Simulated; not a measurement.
# NiO2: a relaxation

The task, for NiO2: find the bulk's equilibrium cell.

Program: an electronic-structure code. Level of theory: DFT PBE, scalar-relativistic, plane waves, PAW. These are calculated values, not measurements.

### Step 1. Starting point

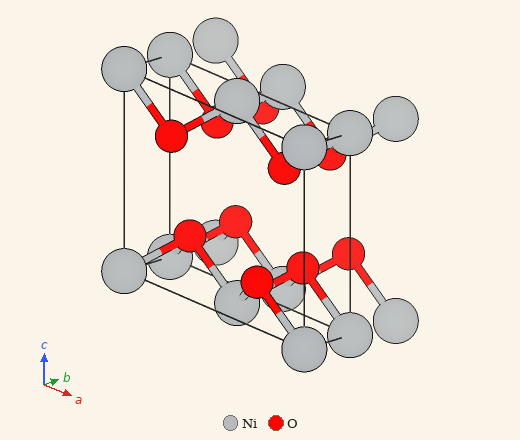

The starting structure, seen slightly off an axis (nickel light grey, oxygen red). 1×2×1 cells are drawn. Atoms on the faces are drawn again on the opposite ones. The cell drawn here is the conventional one.

Cell or atoms stand a little off a more symmetric structure (R-3m at a tolerance of 0.3 Å), so results at this geometry aren't those of that ideal crystal.

Structure file:

```cif
data_structure
_symmetry_space_group_name_H-M 'C2/m'
_symmetry_Int_Tables_number 12
_cell_length_a 4.8754
_cell_length_b 2.8141
_cell_length_c 4.8023
_cell_angle_alpha 90.000
_cell_angle_beta 109.554
_cell_angle_gamma 90.000
_cell_volume 62.09
loop_
_atom_site_label
_atom_site_type_symbol
_atom_site_symmetry_multiplicity
_atom_site_Wyckoff_symbol
_atom_site_fract_x
_atom_site_fract_y
_atom_site_fract_z
_atom_site_occupancy
Ni1 Ni 2 a 0.00000 0.00000 0.00000 1
O1 O 4 i 0.73800 0.00000 0.23100 1
```

The structure comes from the Crystallography Open Database.

### Step 2. Probe: one point at the start

Input file input.yaml:

```yaml
crystal:
  lattice:
    - [2.4377, -1.40705, 0.0]
    - [2.4377, 1.40705, 0.0]
    - [-1.60732, 0.0, 4.52531]
  atoms:
    - { symbol: Ni, position: [0.0, 0.0, 0.0], spin: 2.0 }
    - { symbol: O, position: [0.738, 0.738, 0.231] }
    - { symbol: O, position: [0.262, 0.262, 0.769] }
basis:
  ecutwfc: 420
kpoints:
  mp_grid: { grid: [8, 8, 4] }
hamiltonian:
  xc: pbe
scf:
  occupations: { method: gaussian, width: 0.1 }
  lower_state_search: "off"
output:
  forces: true
  stress: true
  eigenvalues: true
  populations: true
magnetization:
  spin_polarized: true
```

Run with:

```
$ dft run input.yaml --threads 4 --pin off --max-ram 10240MiB --backend cpu --events-out ev --progress --plain --runs-dir out
```

Standard output, cut to the lines that bear on the results:

```text
[...]
SCF converged after 16 iterations
Magnetization: -0.0000 μB (15.0000 up, 15.0000 down)
Absolute magnetization: 0.0000 μB (∫|ρ↑−ρ↓|, with the PAW one-centre terms)
Spin contamination: 0.0000 ħ² per cell (⟨S²⟩ above its minimum at these occupations)
Per-site moments (μB) at R_I (Å): [(-6.39948539998589e-7, 0.7929389437915166), (4.6280540336543966e-7, 0.7929389437915167), (4.6280540335320035e-7, 0.7929389437915166)]
Free energy (F): -6971.544233 eV
[...]
E sigma→0 (E₀):  -6971.544233 eV
Fermi energy:    7.719552 eV
[...]
--- Forces (eV/Å), atoms counted from 1 ---
  atom   1  Ni     0.00000000     0.00000000     0.00000000
  atom   2  O      0.21715801     0.00000000    -1.75386777
  atom   3  O     -0.21715801    -0.00000000     1.75386777
[...]
--- Stress (GPa, compression-positive) ---
       -8.234790      -0.000000       2.272655
       -0.000000      -6.903085       0.000000
        2.272655       0.000000     -14.845887
  P = ⅓ Tr σ = -9.9946 GPa (-99.946 kbar)
--- Band table (eV; the first three rows and the last of 156) ---
  k-point 0 ↑: bands = ["-96.6411", "-57.0331", "-57.0013", "-56.9018", "-11.6175", "-9.6471", "1.6891", "2.6787", "2.7582", "5.4334", "5.4752", "6.5507", "6.6187", "6.7397", "6.9510", "9.2209", "9.3378", "14.6933", "18.3252", "22.8816"]
[...]
--- Löwdin populations: 3 sites ---
  site symbol       q [e]    m [muB]
     0     Ni     16.7627    -0.0000
     1      O      6.5591     0.0000
     2      O      6.5591     0.0000
  spilling = 0.003967 (of n_electrons = 30.000000)
```

Run time: 3.6 s. Hardware: 4 threads of Arm Neoverse V1, shared host; peak memory 0.36 GiB.

Site by site:

```tsv
atom	Löwdin electrons
Ni1	16.76
O2	6.56
O3	6.56
```

Read-out: pressure -10.0 GPa, largest force 1.77 eV/Å, gap on this mesh 0.78 eV. With stress or forces this large, a rough relaxation on a coarse mesh goes ahead of the careful one.

### Step 3. Rough relaxation on the coarse mesh

Input file input.yaml:

```yaml
crystal:
  lattice:
    - [2.4377, -1.40705, 0.0]
    - [2.4377, 1.40705, 0.0]
    - [-1.60732, 0.0, 4.52531]
  atoms:
    - { symbol: Ni, position: [0.0, 0.0, 0.0] }
    - { symbol: O, position: [0.738, 0.738, 0.231] }
    - { symbol: O, position: [0.262, 0.262, 0.769] }
basis:
  ecutwfc: 420
kpoints:
  mp_grid: { grid: [8, 8, 4] }
hamiltonian:
  xc: pbe
scf:
  occupations: { method: gaussian, width: 0.1 }
output:
  forces: true
  stress: true
  eigenvalues: true
relax:
  adjacent_minimum: "off"
  f_tol: 0.05
  max_steps: 80
  cell: { stress_tol: 0.5 }
```

Run with:

```
$ dft run input.yaml --threads 4 --pin off --max-ram 10240MiB --backend cpu --events-out ev --progress --plain --runs-dir out
```

Standard output:

```text
Warning: RAYON_NUM_THREADS=4 ignored (pool sized by the plan → 4); use --threads N
Engine: dft, aarch64-unknown-linux-gnu
Pseudopotentials: kind: paw
Pseudopotential: Ni, paw, valence charge 18, recommended cutoff 420 eV (normal), Ni.paw
Pseudopotential: O, paw, valence charge 6, recommended cutoff 420 eV (normal), O.paw
Functional definition: PBE
  parameter kappa = 0.804
  parameter beta = 0.06672455060314922
  exchange = pbe_x(kappa = kappa, mu = beta*pi^2/3)
  correlation = pbe_c(beta = beta)
Crystal: 3 atoms, lattice volume = 31.043 Å³
Basis set: ecut = 420 eV, 613 PW (Γ), exchange–correlation on 40×40×72 points (8 copies of the dense FFT grid, shifted against one another)
Bands: 19, of which v1, the nominal top of the filled ones, is band 15 counted from 1 (14 counted from 0)
Symmetry: 4 space group operations
Space group: C2/m (ITA 12), of the structure as read, at distance tolerance 3.1e-5 Å
k-points: 78 of 256
Non-local potential: Ni, projectors of the file, l = 0: 3, l = 1: 2, l = 2: 3, l = 3: 1
Non-local potential: O, projectors of the file, l = 0: 2, l = 1: 2, l = 2: 1
PAW form: soft (Blöchl's): semilocal exchange-correlation on the pseudo side does not see the compensation charge
PAW one-centre angular grid: Ni, 590 points (default); XC on 64 Gauss nodes
PAW one-centre angular grid: O, 110 points (default); XC on 64 Gauss nodes
Initial density: superposition of atomic densities (neutral atoms: chi_scale 0, normalization atom), corrected by the library's trained network
Initial wavefunctions: pseudopotential atomic-orbital guess
Functional: x = pbe(κ = 0.804, μ = 0.2195149727645171), c = pbe(β = 0.06672455060314922)
SCF iter   1: F=—  HF=-6971.545374 eV  |F-HF|=—  |Δ(HF+E_count)|=         —  Δρ=8.35e-3  dr2=8.68e-3  ethr=1.77e-3  ⟨swp⟩=5.4  Hψ=5974  notcnv=0
preconditioner: auto → none  [insulator: Δε(μ)=0.812 eV  Ē_g=12.188 eV  σ=0.100 eV  W_gap=1.00  n_scr=8 (ndim 8)  ℏωp=31.3 eV  f_vac=0.140  D(μ)=0.00/eV (n_scr^D=0)  ε∞_Penn≈7.6]
SCF iter   2: F=—  HF=-6971.550528 eV  |F-HF|=—  |Δ(HF+E_count)|=   5.15e-3  Δρ=1.63e-2  dr2=6.78e-2  ethr=2.89e-5  ⟨swp⟩=2.1  Hψ=3031  notcnv=0
SCF iter   3: F=—  HF=-6971.546761 eV  |F-HF|=—  |Δ(HF+E_count)|=   3.77e-3  Δρ=1.10e-2  dr2=2.70e-2  ethr=2.89e-5  ⟨swp⟩=2.0  Hψ=2789  notcnv=0
SCF iter   4: F=—  HF=-6971.544553 eV  |F-HF|=—  |Δ(HF+E_count)|=   2.21e-3  Δρ=4.14e-3  dr2=3.74e-3  ethr=2.89e-5  ⟨swp⟩=1.0  Hψ=1666  notcnv=0
SCF iter   5: F=—  HF=-6971.544253 eV  |F-HF|=—  |Δ(HF+E_count)|=   3.00e-4  Δρ=8.49e-4  dr2=1.42e-4  ethr=1.25e-5  ⟨swp⟩=1.0  Hψ=1490  notcnv=0
SCF iter   6: F=—  HF=-6971.544243 eV  |F-HF|=—  |Δ(HF+E_count)|=   9.62e-6  Δρ=4.85e-5  dr2=2.34e-7  ethr=4.73e-7  ⟨swp⟩=1.6  Hψ=1557  notcnv=0
SCF iter   7: F=—  HF=-6971.544233 eV  |F-HF|=—  |Δ(HF+E_count)|=   9.70e-6  Δρ=1.80e-5  dr2=5.99e-8  ethr=3.33e-10  ⟨swp⟩=6.1  Hψ=7269  notcnv=0
SCF iter   8: F=-6971.544233 eV  HF=-6971.544233 eV  |F-HF|=9.46e-11  |Δ(HF+E_count)|=   3.02e-9  Δρ=3.10e-6  dr2=1.60e-9  ethr=2.00e-10  ⟨swp⟩=2.4  Hψ=5324  notcnv=0
SCF 1 converged in 8 iterations: F = -6971.544233 eV  dr2 = 1.60e-9
relax step   1: F+E_penalty+E_count = -6971.54423326 eV  Δ(F+E_penalty+E_count) = +0.000e0 eV  max|allowed force component| = 1.754e0 eV/Å  Δτ_max = 0.0000 Å  P = -9.995 GPa  Ω = 31.043 Å³  (8 SCF iters, dr2 threshold 1.00e-7 eV, accepted)
Crystal: 3 atoms, lattice volume = 33.373 Å³
Basis set: ecut = 420 eV, 669 PW (Γ), exchange–correlation on 40×40×72 points (8 copies of the dense FFT grid, shifted against one another)
Initial density: handed on by an earlier stage of this run
Initial wavefunctions: those handed on with the density
iter 1 solved again at ethr=2.90e-3 eV; its pass at ethr=3.10e-3 eV (dr2=8.70e-1 eV) is discarded
SCF iter   1: F=—  HF=-6971.801058 eV  |F-HF|=—  |Δ(HF+E_count)|=         —  Δρ=5.72e-2  dr2=8.62e-1  ethr=2.90e-3  ⟨swp⟩=1.0  Hψ=8389  notcnv=0
preconditioner: auto → none  [insulator: Δε(μ)=1.013 eV  Ē_g=12.268 eV  σ=0.100 eV  W_gap=1.00  n_scr=10 (ndim 8)  ℏωp=30.1 eV  f_vac=0.230  D(μ)=0.00/eV (n_scr^D=0)  ε∞_Penn≈7.0]
SCF iter   2: F=—  HF=-6972.854628 eV  |F-HF|=—  |Δ(HF+E_count)|=    1.05e0  Δρ=2.09e-1  dr2=1.12e1  ethr=2.87e-3  ⟨swp⟩=4.2  Hψ=3820  notcnv=0  recentre
SCF iter   3: F=—  HF=-6971.709509 eV  |F-HF|=—  |Δ(HF+E_count)|=    1.15e0  Δρ=2.07e-2  dr2=8.10e-2  ethr=2.87e-3  ⟨swp⟩=3.6  Hψ=3526  notcnv=0
SCF iter   4: F=—  HF=-6971.701860 eV  |F-HF|=—  |Δ(HF+E_count)|=   7.65e-3  Δρ=5.40e-3  dr2=3.53e-3  ethr=2.70e-4  ⟨swp⟩=2.2  Hψ=2383  notcnv=0
SCF iter   5: F=—  HF=-6971.702322 eV  |F-HF|=—  |Δ(HF+E_count)|=   4.62e-4  Δρ=1.14e-3  dr2=1.22e-4  ethr=1.18e-5  ⟨swp⟩=1.3  Hψ=1709  notcnv=0
SCF iter   6: F=—  HF=-6971.702367 eV  |F-HF|=—  |Δ(HF+E_count)|=   4.49e-5  Δρ=1.65e-4  dr2=2.48e-6  ethr=4.07e-7  ⟨swp⟩=2.1  Hψ=2355  notcnv=0
SCF iter   7: F=-6971.702370 eV  HF=-6971.702370 eV  |F-HF|=8.29e-8  |Δ(HF+E_count)|=   2.41e-6  Δρ=3.42e-5  dr2=1.75e-7  ethr=1.00e-9  ⟨swp⟩=7.1  Hψ=7917  notcnv=0
SCF 2 converged in 7 iterations: F = -6971.702370 eV  dr2 = 1.75e-7
relax step   2: F+E_penalty+E_count = -6971.70236970 eV  Δ(F+E_penalty+E_count) = -1.581e-1 eV  max|allowed force component| = 6.538e-1 eV/Å  Δτ_max = 0.1240 Å  P = -7.202 GPa  Ω = 33.373 Å³  energy of the carried Pulay correction = -1.210e-2 eV  (7 SCF iters, dr2 threshold 3.00e-7 eV, accepted)
Crystal: 3 atoms, lattice volume = 32.053 Å³
Basis set: ecut = 420 eV, 639 PW (Γ), exchange–correlation on 40×40×72 points (8 copies of the dense FFT grid, shifted against one another)
iter 1 solved again at ethr=2.32e-4 eV; its pass at ethr=3.10e-3 eV (dr2=6.97e-2 eV) is discarded
SCF iter   1: F=—  HF=-6971.744038 eV  |F-HF|=—  |Δ(HF+E_count)|=         —  Δρ=1.91e-2  dr2=7.04e-2  ethr=2.32e-4  ⟨swp⟩=1.0  Hψ=8160  notcnv=0
preconditioner: auto → none  [insulator: Δε(μ)=1.066 eV  Ē_g=12.819 eV  σ=0.100 eV  W_gap=1.00  n_scr=10 (ndim 8)  ℏωp=30.8 eV  f_vac=0.222  D(μ)=0.00/eV (n_scr^D=0)  ε∞_Penn≈6.8]
SCF iter   2: F=—  HF=-6971.800921 eV  |F-HF|=—  |Δ(HF+E_count)|=   5.69e-2  Δρ=4.98e-2  dr2=6.24e-1  ethr=2.32e-4  ⟨swp⟩=2.7  Hψ=2703  notcnv=0  recentre
SCF iter   3: F=—  HF=-6971.735978 eV  |F-HF|=—  |Δ(HF+E_count)|=   6.49e-2  Δρ=1.04e-2  dr2=1.89e-2  ethr=2.32e-4  ⟨swp⟩=2.5  Hψ=3153  notcnv=0
SCF iter   4: F=—  HF=-6971.733758 eV  |F-HF|=—  |Δ(HF+E_count)|=   2.22e-3  Δρ=1.91e-3  dr2=2.71e-4  ethr=6.31e-5  ⟨swp⟩=2.3  Hψ=2267  notcnv=0
SCF iter   5: F=—  HF=-6971.733866 eV  |F-HF|=—  |Δ(HF+E_count)|=   1.08e-4  Δρ=3.62e-4  dr2=2.45e-5  ethr=9.03e-7  ⟨swp⟩=2.7  Hψ=2641  notcnv=0
SCF iter   6: F=—  HF=-6971.733865 eV  |F-HF|=—  |Δ(HF+E_count)|=   4.50e-7  Δρ=4.82e-5  dr2=3.99e-7  ethr=8.18e-8  ⟨swp⟩=1.1  Hψ=1551  notcnv=0
SCF iter   7: F=-6971.733865 eV  HF=-6971.733865 eV  |F-HF|=4.78e-8  |Δ(HF+E_count)|=   1.21e-7  Δρ=1.89e-5  dr2=6.29e-8  ethr=1.00e-9  ⟨swp⟩=6.3  Hψ=7025  notcnv=0
SCF 3 converged in 7 iterations: F = -6971.733865 eV  dr2 = 6.29e-8
relax step   3: F+E_penalty+E_count = -6971.73386515 eV  Δ(F+E_penalty+E_count) = -3.150e-2 eV  max|allowed force component| = 3.490e-1 eV/Å  Δτ_max = 0.0320 Å  P = +4.712 GPa  Ω = 32.053 Å³  energy of the carried Pulay correction = -5.353e-3 eV  (7 SCF iters, dr2 threshold 3.00e-7 eV, accepted)
[... from here on, the SCF cycles and remarks between the steps are left out ...]
relax step   4: F+E_penalty+E_count = -6971.74269083 eV  Δ(F+E_penalty+E_count) = -8.826e-3 eV  max|allowed force component| = 2.953e-2 eV/Å  Δτ_max = 0.0110 Å  P = -0.277 GPa  Ω = 32.529 Å³  energy of the carried Pulay correction = -7.817e-3 eV  (6 SCF iters, dr2 threshold 3.00e-7 eV, accepted)
relax step   5: F+E_penalty+E_count = -6971.75499474 eV  Δ(F+E_penalty+E_count) = -1.230e-2 eV  max|allowed force component| = 3.040e-2 eV/Å  Δτ_max = 0.0000 Å  P = +0.357 GPa  Ω = 32.529 Å³  stress off target by 8.97e-1 GPa  SCF on the basis re-selected at this cell (its energy is not comparable with the rows above)  (6 SCF iters)
relax step   6: F+E_penalty+E_count = -6971.75527776 eV  Δ(F+E_penalty+E_count) = -2.830e-4 eV  max|allowed force component| = 1.847e-2 eV/Å  Δτ_max = 0.0101 Å  P = +0.324 GPa  Ω = 32.880 Å³  energy of the carried Pulay correction = -1.972e-3 eV  (6 SCF iters, dr2 threshold 3.00e-7 eV, accepted)
relax step   7: F+E_penalty+E_count = -6971.75293077 eV  Δ(F+E_penalty+E_count) = +2.347e-3 eV  max|allowed force component| = 6.241e-4 eV/Å  Δτ_max = 0.0196 Å  P = +0.109 GPa  Ω = 33.601 Å³  energy of the carried Pulay correction = -6.491e-3 eV  (6 SCF iters, dr2 threshold 3.00e-7 eV, accepted)
relax step   8: F+E_penalty+E_count = -6971.76089429 eV  Δ(F+E_penalty+E_count) = -7.964e-3 eV  max|allowed force component| = 4.097e-4 eV/Å  Δτ_max = 0.0000 Å  P = +0.257 GPa  Ω = 33.601 Å³  stress off target by 6.19e-1 GPa  SCF on the basis re-selected at this cell (its energy is not comparable with the rows above)  (7 SCF iters)
relax step   9: F+E_penalty+E_count = -6971.75890948 eV  Δ(F+E_penalty+E_count) = +1.985e-3 eV  max|allowed force component| = 1.200e-2 eV/Å  Δτ_max = 0.0169 Å  P = +0.181 GPa  Ω = 34.250 Å³  energy of the carried Pulay correction = -3.661e-3 eV  (6 SCF iters, dr2 threshold 3.00e-7 eV, accepted)
relax step  10: F+E_penalty+E_count = -6971.75718479 eV  Δ(F+E_penalty+E_count) = +1.725e-3 eV  max|allowed force component| = 4.813e-3 eV/Å  Δτ_max = 0.0070 Å  P = +0.027 GPa  Ω = 34.554 Å³  energy of the carried Pulay correction = -5.571e-3 eV  (7 SCF iters, accepted)
iter 1 solved again at ethr=1.82e-7 eV; its pass at ethr=3.10e-3 eV (dr2=5.45e-5 eV) is discarded
SCF iter   1: F=—  HF=-6971.759460 eV  |F-HF|=—  |Δ(HF+E_count)|=         —  Δρ=7.63e-4  dr2=1.12e-5  ethr=1.82e-7  ⟨swp⟩=4.1  Hψ=11065  notcnv=0
preconditioner: auto → none  [insulator: Δε(μ)=1.079 eV  Ē_g=12.491 eV  σ=0.100 eV  W_gap=1.00  n_scr=10 (ndim 8)  ℏωp=29.6 eV  f_vac=0.263  D(μ)=0.00/eV (n_scr^D=0)  ε∞_Penn≈6.6]
SCF iter   2: F=—  HF=-6971.762478 eV  |F-HF|=—  |Δ(HF+E_count)|=   3.02e-3  Δρ=4.17e-4  dr2=1.37e-5  ethr=3.74e-8  ⟨swp⟩=2.3  Hψ=2383  notcnv=0
SCF iter   3: F=—  HF=-6971.763226 eV  |F-HF|=—  |Δ(HF+E_count)|=   7.48e-4  Δρ=6.10e-4  dr2=8.20e-5  ethr=3.74e-8  ⟨swp⟩=2.7  Hψ=2553  notcnv=0  recentre
SCF iter   4: F=—  HF=-6971.763608 eV  |F-HF|=—  |Δ(HF+E_count)|=   3.82e-4  Δρ=8.95e-5  dr2=3.28e-7  ethr=3.74e-8  ⟨swp⟩=2.1  Hψ=2223  notcnv=0
SCF iter   5: F=—  HF=-6971.763668 eV  |F-HF|=—  |Δ(HF+E_count)|=   5.94e-5  Δρ=9.63e-6  dr2=1.94e-8  ethr=1.09e-9  ⟨swp⟩=2.0  Hψ=2310  notcnv=0
SCF iter   6: F=-6971.763668 eV  HF=-6971.763668 eV  |F-HF|=4.06e-9  |Δ(HF+E_count)|=   7.19e-8  Δρ=3.13e-6  dr2=1.72e-9  ethr=1.00e-11  ⟨swp⟩=3.7  Hψ=6643  notcnv=0
SCF 11 converged in 6 iterations: F = -6971.763668 eV  dr2 = 1.72e-9
relax step  11: F+E_penalty+E_count = -6971.76366790 eV  Δ(F+E_penalty+E_count) = -6.483e-3 eV  max|allowed force component| = 4.848e-3 eV/Å  Δτ_max = 0.0000 Å  P = +0.109 GPa  Ω = 34.554 Å³  stress off target by 3.88e-1 GPa  SCF on the basis re-selected at this cell (its energy is not comparable with the rows above)  (6 SCF iters)
basis re-selected at this cell: Δ(F+E_penalty+E_count) = -6.483e-3 eV, ΔP = +0.082 GPa vs the last step (what re-selecting the basis moved, of the pressure what is left beyond the Pulay correction that the steps carried, after the strain that the cell walked since its last selection, with what the two solves' SCF thresholds leave and, on support functions, any second-order correction that the steps lacked; it is no measure of the basis error at this ecutwfc). This SCF's stress stands 3.88e-1 GPa from its target on what of the cell is left free (relax.cell.stress_tol is 5.00e-1 GPa) and its largest allowed force component is 4.85e-3 eV/Å (relax.f_tol is 5.00e-2 eV/Å): within both
SCF converged after 6 iterations
Free energy (F): -6971.763668 eV
Harris-Foulkes:  -6971.763668 eV  (|F-HF|=4.06e-9)
Internal energy: -6971.763668 eV  (E = F + TS)
E sigma→0 (E₀):  -6971.763668 eV
Fermi energy:    6.347252 eV
--- Per-component energies (eV) ---
  E_band       = -544.395990
  E_kinetic    = 622.863736
  E_local      = -6673.209831  (includes V_loc(G=0)·N_el)
  E_nonlocal   = 722.077647
  E_hartree    = 2827.493248
  E_xc         = -230.782766
  E_vxc        = -295.542108  (∫ρ·V_xc dr)
  E_paw        = -1934.168472  (= ΣΔE_a)
  E_vpaw       = -575.578880  (= ΣTr[D̂ρ^β])
  E_aug_tail   = 0.004938  (compensation charges beyond the density's cutoff)
  E_ewald      = -2306.042168
  E_smearing   = -0.000000  (= −TS)
  E_closure    = -0.000000  (closes the sum)
  Σ components = -6971.763668   (vs F -6971.763668, Δ=0.00e0)
--- Forces (eV/Å), atoms counted from 1 ---
  atom   1  Ni    -0.00000000     0.00000000     0.00000000
  atom   2  O     -0.00027828     0.00000000     0.00484808
  atom   3  O      0.00027828    -0.00000000    -0.00484808
  max |Σ_I F_I| component: 0.00e0 eV/Å
--- Stress (GPa, compression-positive) ---
       -0.025555      -0.000000      -0.005012
       -0.000000      -0.035291       0.000000
       -0.005012       0.000000       0.388156
  P = ⅓ Tr σ = 0.1091 GPa (1.091 kbar)
--- Band table (eV; the first three rows and the last of 78) ---
  k-point 0: bands = ["-98.3040", "-58.7412", "-58.7412", "-58.4496", "-13.5958", "-11.2550", "0.3737", "0.4602", "0.4604", "3.7902", "3.7902", "4.7983", "4.7988", "4.9189", "5.5428", "8.0893", "8.0900", "13.2016", "16.8156"]
  k-point 1: bands = ["-98.3040", "-58.7412", "-58.7412", "-58.4496", "-13.5758", "-11.2921", "0.4622", "0.4623", "0.5507", "3.7905", "3.7905", "4.5109", "4.7914", "4.7917", "5.6593", "8.0943", "8.0945", "13.8147", "16.4337"]
  k-point 2: bands = ["-98.3040", "-58.7412", "-58.7411", "-58.4496", "-13.5551", "-11.3297", "0.4642", "0.4643", "0.7518", "3.7908", "3.7909", "4.1461", "4.7838", "4.7843", "5.7152", "8.0990", "8.0993", "15.1702", "15.2440"]
  k-point 77: bands = ["-98.2999", "-58.7867", "-58.7522", "-58.4431", "-11.7695", "-11.6825", "-0.5859", "1.1664", "1.3709", "2.0981", "3.1645", "4.0426", "4.1360", "4.2579", "4.8375", "7.3506", "7.9755", "18.6451", "18.9100"]
--- Relaxed structure (8 steps of the walk, 8 accepted, 3 SCFs on fresh bases) ---
  F+E_penalty+E_count = -6971.76366790 eV   max|allowed force component| = 4.848e-3 eV/Å   (the final SCF, on the basis selected at the relaxed cell)
  cell:  # Å, volume = 34.5542 Å³
    - [2.444604028182121, -1.4114454966360583, -7.325118155559342e-5]
    - [2.444604028182121, 1.4114454966360583, -7.325118155565996e-5]
    - [-1.6120082171235561, -1.0701970697391865e-16, 5.00728391244904]
  atoms:
    - { symbol: Ni, position: [3.100251322698026e-19, 3.1002513226980304e-19, 5.7500706337581495e-19] }
    - { symbol: O, position: [0.7286015082504064, 0.7286015082504064, 0.18781826535115034] }
    - { symbol: O, position: [0.2713984917495936, 0.2713984917495937, 0.8121817346488492] }
```

Run time: 10 s. Hardware: 4 threads of Arm Neoverse V1, shared host; peak memory 0.37 GiB.

Relaxation path:

| step | energy from step 1 (eV/cell) | largest force component (eV/Å) | pressure (GPa) | volume (Å³) |
| --- | --- | --- | --- | --- |
| 1 | 0.0000 | 1.7539 | -9.99 | 31.04 |
| 2 | -0.1581 | 0.6538 | -7.20 | 33.37 |
| 3 | -0.1896 | 0.3490 | 4.71 | 32.05 |
| 4 | -0.1985 | 0.0295 | -0.28 | 32.53 |
| 5 | -0.2108 | 0.0304 | 0.36 | 32.53 |
| 6 | -0.2110 | 0.0185 | 0.32 | 32.88 |
| 7 | -0.2087 | 0.0006 | 0.11 | 33.60 |
| 8 | -0.2167 | 0.0004 | 0.26 | 33.60 |
| 9 | -0.2147 | 0.0120 | 0.18 | 34.25 |
| 10 | -0.2130 | 0.0048 | 0.03 | 34.55 |
| 11 | -0.2194 | 0.0048 | 0.11 | 34.55 |

Step 1 is the start. Steps 5, 8, 11 each repeat the geometry before them on a plane-wave basis chosen anew, so the energy can jump there without any move. The walk judges its steps with a correction for the finite basis (Pulay term) that this column leaves out, so accepted steps can climb here and lower ones be refused.

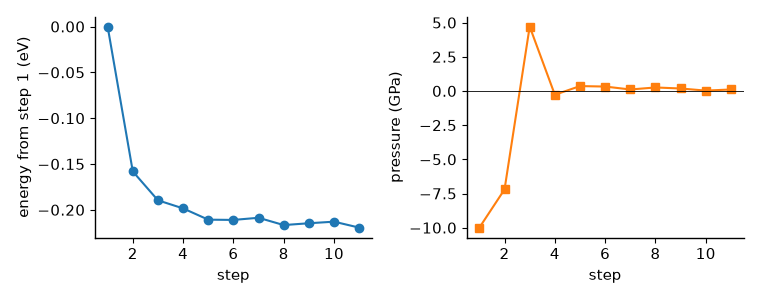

Energy and pressure along the relaxation.

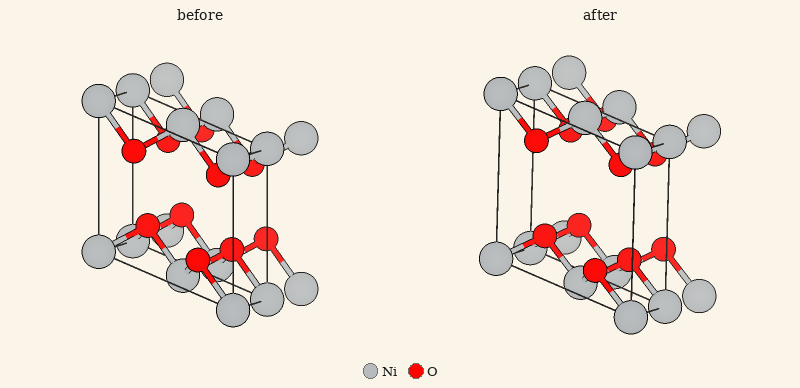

The structure before (left) and after (right) the relaxation, drawn at the same scale.

Lengths and angles in the start's conventional setting:

|  | before | after | change |
| --- | --- | --- | --- |
| a (Å) | 4.875 | 4.889 | +0.3 % |
| b (Å) | 2.814 | 2.823 | +0.3 % |
| c (Å) | 4.802 | 5.260 | +9.5 % |
| β (°) | 109.55 | 107.85 | -1.6 % |
| volume (Å³/atom) | 10.35 | 11.52 | +11.3 % |
| shortest distance (Å) | 1.922 | 1.882 | -2.1 % |
| space group (0.01 Å) | C2/m | C2/m | same |

The end holds layers, chains or molecules that no bond joins, and this functional has no dispersion term, so the space between them comes out too large.

Forces and stress were held to the start's 4 operations: a distortion of lower symmetry was not tested.

(Continued in part 2 of 3.)
